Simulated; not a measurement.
# CoO: how its magnetic order melts

CoO in the tetragonal space group I4/mmm, a = 3.016 Å and c = 4.214 Å. Exchange couplings were calculated with the PBEsol+U functional (a plane-wave cutoff of 420 eV and 14 × 7 × 14 k-points for the magnetic cell of 4 atoms), with U = 3.5 eV on Co d, in the antiferromagnetic state. A classical Heisenberg model with these couplings (pairs out to 8.5 Å, 640 spins in a periodic cell) was then sampled by Monte Carlo. The order parameter is 1 when all spins follow the pattern of the state that the couplings come from.

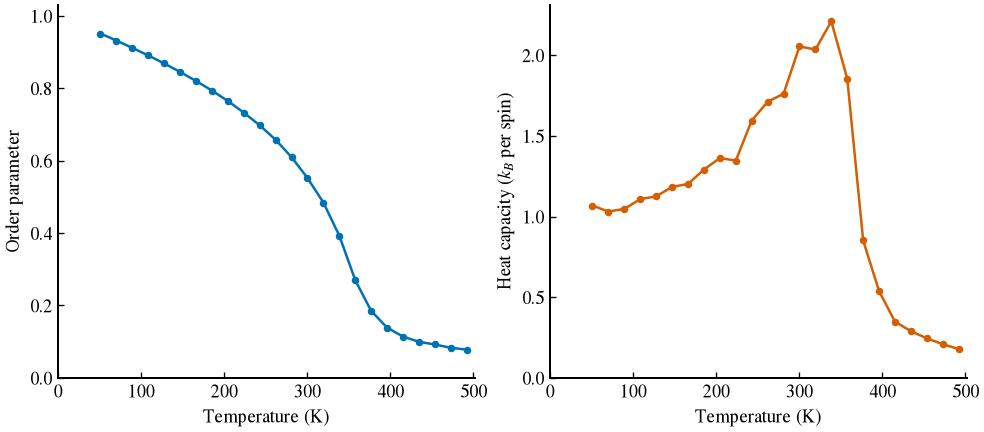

**Read the transition temperature off the plots.** The heat capacity is highest at 339 K, and the order parameter falls through one half at 315 K.

**Mean-field theory with the same couplings gives 428 K. How far is that from the simulation, and why?** It lies 26 % above the peak. Mean-field theory leaves out fluctuations; the small cell also moves the peak down by a few per cent.

Above the transition the order parameter doesn't drop to zero, because the cell holds only 640 spins. This is the order of the calculation; it isn't set against experiment here.

Run time: 39 min on 4 threads of Arm Neoverse V1, shared host (SCF, exchange couplings and bands, from a saved state, PBEsol+U, spin-polarised, CoO, 4 atoms, k-mesh 14×7×14, cutoff 420 eV). The earlier runs whose files it reads are not counted.
